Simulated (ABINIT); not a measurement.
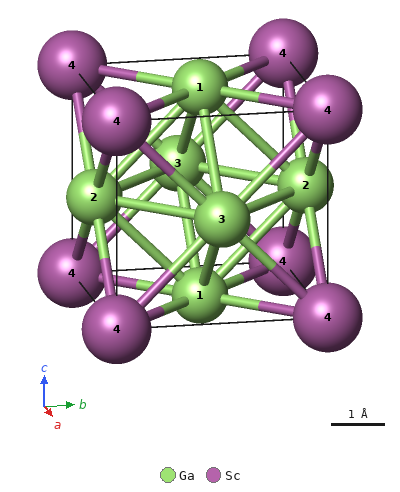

*The input geometry (ball-and-stick view of the cell of the calculation, seen slightly off an axis; atoms are numbered from 1 in the order of the input). An atom can appear more than once, as a periodic image.*

Near neighbours in the periodic cell (some may lie outside the picture): Ga has 8 Ga at 2.90 Å and 4 Sc at 2.90 Å; Sc has 12 Ga at 2.90 Å.

**Positron calculation, with input and output: ScGa3 (part 1 of 2)**

- system: ScGa3 (Pm-3m, 4 atoms in the cell)
- method: Kohn-Sham DFT of a periodic cell, PBEsol, JTH PAW PBE v2.0, no spin polarisation (ABINIT 10.8.3)

The structure derives from an entry of the Crystallography Open Database.

**The program's output**
```
.Version 10.8.3 of ABINIT
 DATASET    1 : space group Pm -3 m (#221); Bravais cP (primitive cubic)
================================================================================
 Values of the parameters that define the memory need for DATASET  1.
     intxc =       0    ionmov =       0      iscf =      17    lmnmax =      18
     lnmax =       6     mgfft =      27  mpssoang =       3    mqgrid =    3001
     natom =       4  nloc_mem =       2    nspden =       1   nspinor =       1
    nsppol =       1      nsym =      48    n1xccc =       1    ntypat =       2
    occopt =       7   xclevel =       2
       mpw =        1048          nfft =       19683          nkpt =          10
 PAW method is used; the additional fine FFT grid is defined by:
   mgfftf=        36    nfftf =     46656
================================================================================
================================================================================

 DATASET    2 : space group Pm -3 m (#221); Bravais cP (primitive cubic)
================================================================================
 Values of the parameters that define the memory need for DATASET  2.
     intxc =       0    ionmov =       0      iscf =      17    lmnmax =      18
     lnmax =       6     mgfft =      27  mpssoang =       3    mqgrid =    3001
     natom =       4  nloc_mem =       2    nspden =       1   nspinor =       1
    nsppol =       1      nsym =      48    n1xccc =       1    ntypat =       2
    occopt =       2   xclevel =       2
       mpw =         511          nfft =       19683          nkpt =           1
 PAW method is used; the additional fine FFT grid is defined by:
   mgfftf=        36    nfftf =     46656
================================================================================
================================================================================

--------------------------------------------------------------------------------
------------- Echo of variables that govern the present computation ------------
--------------------------------------------------------------------------------
 -outvars: echo values of preprocessed input variables --------
            acell      7.7384284856E+00  7.7384284856E+00  7.7384284856E+00 Bohr
              amu      6.97230000E+01  4.49559100E+01
             ecut      1.30000000E+01 Hartree
           getden1          0
           getden2          1
              ixc     -116133
      ixcpositron1          1
      ixcpositron2         31
           jdtset        1    2
           kptopt1          1
           kptopt2          0
         kptrlatt        5    0    0      0    5    0      0    0    5
          kptrlen1     3.86921424E+01
          kptrlen2     3.00000000E+01
            natom           4
            nband1         30
            nband2          1
           ndtset           2
            ngfft          27      27      27
          ngfftdg          36      36      36
             nkpt1         10
             nkpt2          1
            nline1          4
            nline2         10
           nnsclo1          0
           nnsclo2          2
            nstep          80
             nsym          48
           ntypat           2
           occopt1          7
           occopt2          2
        optforces1          2
        optforces2          0
        optstress1          1
        optstress2          0
        pawecutdg      2.60000000E+01 Hartree
         positron1          0
         positron2          1
           prtden1          1
           prtden2          0
        prtebands           0
           prteig           0
            prtwf           0
           shiftk1     0.00000000E+00  0.00000000E+00  0.00000000E+00
           shiftk2     5.00000000E-01  5.00000000E-01  5.00000000E-01
          spgroup         221
           toldfe1     0.00000000E+00 Hartree
           toldfe2     1.00000000E-07 Hartree
           tolvrs1     1.00000000E-10
           tolvrs2     0.00000000E+00
           tsmear1     3.67493222E-03 Hartree
           tsmear2     1.00000000E-02 Hartree
            typat      1  1  1  2
           useylm           1
           xangst      2.0475000000E+00  2.0475000000E+00  0.0000000000E+00
                       2.0475000000E+00  0.0000000000E+00  2.0475000000E+00
                       0.0000000000E+00  2.0475000000E+00  2.0475000000E+00
                       0.0000000000E+00  0.0000000000E+00  0.0000000000E+00
            xcart      3.8692142428E+00  3.8692142428E+00  0.0000000000E+00
                       3.8692142428E+00  0.0000000000E+00  3.8692142428E+00
                       0.0000000000E+00  3.8692142428E+00  3.8692142428E+00
                       0.0000000000E+00  0.0000000000E+00  0.0000000000E+00
             xred      5.0000000000E-01  5.0000000000E-01  0.0000000000E+00
                       5.0000000000E-01  0.0000000000E+00  5.0000000000E-01
                       0.0000000000E+00  5.0000000000E-01  5.0000000000E-01
                       0.0000000000E+00  0.0000000000E+00  0.0000000000E+00
            znucl       31.00000   21.00000

================================================================================

 chkinp: Checking input parameters for consistency, jdtset=   1.

 chkinp: Checking input parameters for consistency, jdtset=   2.

================================================================================
== DATASET  1 ==================================================================

--- !DatasetInfo
iteration_state: {dtset: 1, }
dimensions: {natom: 4, nkpt: 10, mband: 30, nsppol: 1, nspinor: 1, nspden: 1, mpw: 1048, }
cutoff_energies: {ecut:  13.0, pawecutdg:  26.0, }
electrons: {nelect:   5.00000000E+01, charge:   0.00000000E+00, occopt:   7.00000000E+00, tsmear:   3.67493222E-03, }
meta: {optdriver: 0, ionmov: 0, optcell: 0, iscf: 17, paral_kgb: 0, }
...

 Real(R)+Recip(G) space primitive vectors, cartesian coordinates (Bohr,Bohr^-1):
 R(1)=  7.7384285  0.0000000  0.0000000  G(1)=  0.1292252  0.0000000  0.0000000
 R(2)=  0.0000000  7.7384285  0.0000000  G(2)=  0.0000000  0.1292252  0.0000000
 R(3)=  0.0000000  0.0000000  7.7384285  G(3)=  0.0000000  0.0000000  0.1292252
 Unit cell volume ucvol=  4.6340244E+02 bohr^3
 Angles (23,13,12)=  9.00000000E+01  9.00000000E+01  9.00000000E+01 degrees

 Coarse grid specifications (used for wave-functions):

 getcut: wavevector=  0.0000  0.0000  0.0000  ngfft=  27  27  27
         ecut(hartree)=     13.000   => boxcut(ratio)=   2.07006

 Fine grid specifications (used for densities):

 getcut: wavevector=  0.0000  0.0000  0.0000  ngfft=  36  36  36
         ecut(hartree)=     26.000   => boxcut(ratio)=   2.02674

--- Pseudopotential description ------------------------------------------------
- pspini: atom type   1  psp file is ./Ga.GGA_PBE-JTH.xml
 Pseudopotential format is: paw10
 basis_size (lnmax)=  6 (lmn_size= 18), orbitals=   0   0   1   1   2   2
 Spheres core radius: rc_sph= 2.10359248
 Shapefunction is BESSEL type: shapef(r,l)=aa(1,l)*jl(q(1,l)*r)+aa(2,l)*jl(q(2,l)*r)
 Radius for shape functions =  1.80829011
 Compensation charge density is not taken into account in XC energy/potential

- pspini: atom type   2  psp file is ./Sc.GGA_PBE-JTH.xml
 Pseudopotential format is: paw10
 basis_size (lnmax)=  6 (lmn_size= 18), orbitals=   0   0   1   1   2   2
 Spheres core radius: rc_sph= 2.41050872
 Shapefunction is BESSEL type: shapef(r,l)=aa(1,l)*jl(q(1,l)*r)+aa(2,l)*jl(q(2,l)*r)
 Radius for shape functions =  2.10063212
 Compensation charge density is not taken into account in XC energy/potential

   4.32698166E+03                                ecore*ucvol(ha*bohr**3)
--------------------------------------------------------------------------------

================================================================================

--- !BeginCycle
iteration_state: {dtset: 1, }
solver: {iscf: 17, nstep: 80, nline: 4, wfoptalg: 10, }
tolerances: {tolvrs: 1.00E-10, }
...

     iter   Etot(hartree)      deltaE(h)  residm     nres2
 ETOT  1  -283.48150142454    -2.835E+02 8.871E-01 1.677E+00
 ETOT  2  -284.24078640695    -7.593E-01 1.270E-01 1.250E+00
 ETOT  3  -284.22957280375     1.121E-02 2.727E-02 9.660E-02
 ETOT  4  -284.22942938638     1.434E-04 1.961E-02 1.691E-02
 ETOT  5  -284.22957049283    -1.411E-04 3.564E-03 1.856E-03
 ETOT  6  -284.22957313859    -2.646E-06 1.036E-03 7.195E-05
 ETOT  7  -284.22957580275    -2.664E-06 7.013E-04 1.609E-05
 ETOT  8  -284.22957643916    -6.364E-07 2.359E-04 7.561E-06
 ETOT  9  -284.22957645226    -1.310E-08 5.346E-04 8.347E-08
 ETOT 10  -284.22957648317    -3.090E-08 3.551E-04 2.022E-08
 ETOT 11  -284.22957649021    -7.047E-09 3.643E-04 1.926E-09
 ETOT 12  -284.22957649216    -1.942E-09 3.283E-04 6.562E-11

 At SCF step   12       nres2   =  6.56E-11 < tolvrs=  1.00E-10 =>converged.

 Cartesian components of stress tensor (hartree/bohr^3)
  sigma(1 1)=  1.19319121E-04  sigma(3 2)=  0.00000000E+00
  sigma(2 2)=  1.19319121E-04  sigma(3 1)=  0.00000000E+00
  sigma(3 3)=  1.19319121E-04  sigma(2 1)=  0.00000000E+00

--- !ResultsGS
iteration_state: {dtset: 1, }
comment   : Summary of ground state results
lattice_vectors:
- [  7.7384285,   0.0000000,   0.0000000, ]
- [  0.0000000,   7.7384285,   0.0000000, ]
- [  0.0000000,   0.0000000,   7.7384285, ]
lattice_lengths: [   7.73843,    7.73843,    7.73843, ]
lattice_angles: [ 90.000,  90.000,  90.000, ] # degrees, (23, 13, 12)
lattice_volume:   4.6340244E+02
convergence: {deltae: -1.942E-09, res2:  6.562E-11, residm:  3.283E-04, diffor: null, }
etotal    :  -2.84229576E+02
entropy   :   0.00000000E+00
fermie    :   2.71564645E-01
cartesian_stress_tensor: # hartree/bohr^3
- [  1.19319121E-04,   0.00000000E+00,   0.00000000E+00, ]
- [  0.00000000E+00,   1.19319121E-04,   0.00000000E+00, ]
- [  0.00000000E+00,   0.00000000E+00,   1.19319121E-04, ]
pressure_GPa:  -3.5105E+00
xred      :
- [  5.0000E-01,   5.0000E-01,   0.0000E+00, Ga]
- [  5.0000E-01,   0.0000E+00,   5.0000E-01, Ga]
- [  0.0000E+00,   5.0000E-01,   5.0000E-01, Ga]
- [  0.0000E+00,   0.0000E+00,   0.0000E+00, Sc]
cartesian_forces: # hartree/bohr
- [ -0.00000000E+00,  -0.00000000E+00,  -0.00000000E+00, ]
- [ -0.00000000E+00,  -0.00000000E+00,  -0.00000000E+00, ]
- [ -0.00000000E+00,  -0.00000000E+00,  -0.00000000E+00, ]
- [ -0.00000000E+00,  -0.00000000E+00,  -0.00000000E+00, ]
force_length_stats: {min:   0.00000000E+00, max:   0.00000000E+00, mean:   0.00000000E+00, }
...

 Integrated electronic density in atomic spheres:
 ------------------------------------------------
 Atom  Sphere_radius  Integrated_density
    1        2.10359         11.02776430
    2        2.10359         11.02776430
    3        2.10359         11.02776430
    4        2.41051          9.23910305

================================================================================

 ----iterations are completed or convergence reached----

 Mean square residual over all n,k,spin=   15.044E-07; max=  32.826E-05
 reduced coordinates (array xred) for    4 atoms
       0.500000000000      0.500000000000      0.000000000000
       0.500000000000      0.000000000000      0.500000000000
       0.000000000000      0.500000000000      0.500000000000
       0.000000000000      0.000000000000      0.000000000000
 rms dE/dt=  0.0000E+00; max dE/dt=  0.0000E+00; dE/dt below (all hartree)
    1       0.000000000000      0.000000000000      0.000000000000
    2       0.000000000000      0.000000000000      0.000000000000
    3       0.000000000000      0.000000000000      0.000000000000
    4       0.000000000000      0.000000000000      0.000000000000

 cartesian coordinates (angstrom) at end:
    1      2.04750000000000     2.04750000000000     0.00000000000000
    2      2.04750000000000     0.00000000000000     2.04750000000000
    3      0.00000000000000     2.04750000000000     2.04750000000000
    4      0.00000000000000     0.00000000000000     0.00000000000000

 cartesian forces (hartree/bohr) at end:
    1     -0.00000000000000    -0.00000000000000    -0.00000000000000
    2     -0.00000000000000    -0.00000000000000    -0.00000000000000
    3     -0.00000000000000    -0.00000000000000    -0.00000000000000
    4     -0.00000000000000    -0.00000000000000    -0.00000000000000
 frms,max,avg= 0.0000000E+00 0.0000000E+00   0.000E+00  0.000E+00  0.000E+00 h/b
```

Cost: the ABINIT run behind this (4 atoms in its input) needed 16 s of wall time on one thread of Arm Neoverse V1. The command was `abinit run.abi > log 2>&1`. The host was shared, so the time is rough.
